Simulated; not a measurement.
# ZrB₂: reflectivity from infrared to ultraviolet

ZrB₂ in the hexagonal space group P6/mmm; a = 3.170 Å and c = 3.533 Å. The program computed the response with PBE, from independent transitions between the bands, on a mesh of 15 × 15 × 11 k-points. The carriers enter as a Drude term with a damping of 0.05 eV, which is set by hand. The field points along the optic axis.

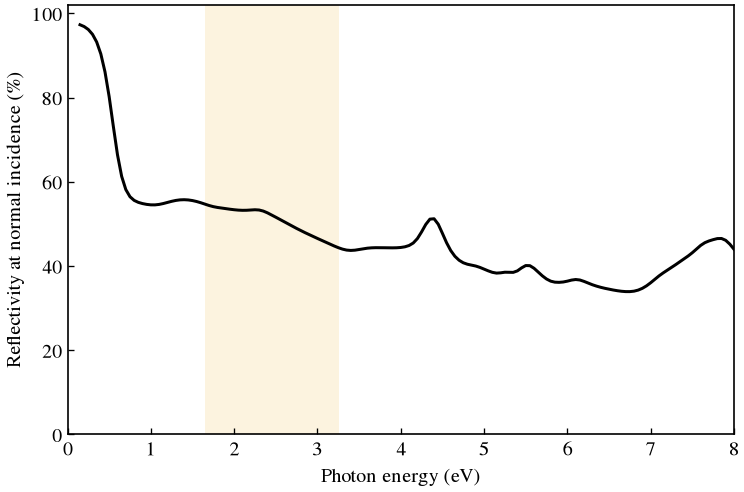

At 0.5 eV the metal reflects 80 % of the light. Within the visible range (shaded) the value runs between 44 and 55 %. Reflectivity falls under one half at 2.7 eV. The carriers alone would have a plasma energy of 4.2 eV; transitions between bands shape the curve as well.

Local fields are left out.

Cost of the run (SCF and optical response, PBE, ZrB2, 3 atoms, k-mesh 11×11×9, cutoff 420 eV, dense mesh 15×15×11): 2.1 min of wall time on 4 threads of Intel Xeon at 2.50GHz (Skylake/Cascade Lake), shared host.
